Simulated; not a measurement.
# From density of states to photoemission: KF

Carobbiite (KF) (space group Fm3̄m, No. 225), with a = 5.344 Å. Computed with PBE (a plane-wave cutoff of 420 eV and 10 × 10 × 10 k-points); the density of states was taken on 16 × 16 × 16 k-points. Each shell's density of states is weighted with its atomic cross section and its angular factor (linearly polarised light, analyser at 0°) and broadened (Gaussian of 0.6 eV, Lorentzian of 0.1 eV growing by 0.08 eV per eV of depth).

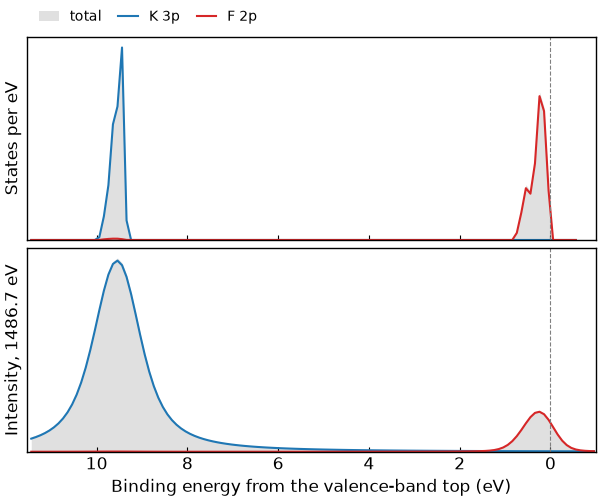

Of the filled states in the plot 49 % are F 2p, but they give 10 % of the intensity that these states yield at 1486.7 eV, since their cross section per electron is small. In the plot the spectrum peaks at 0.2 eV (F 2p, 96 %) and 9.5 eV (K 3p, 99 %). Another strong line lies outside the plot: K 3s at 26.0 eV. Deeper filled states (mostly F 2s, near 18.7 eV) aren't shown.

The levels are Kohn–Sham ones, so measured peaks can lie elsewhere, and satellites and background are missing.

The run (SCF, bands and DOS, PBE, KF, 2 atoms, k-mesh 10×10×10, cutoff 420 eV, dense mesh 16×16×16) took 2.5 s on 2 threads of Arm Neoverse V2, shared host.
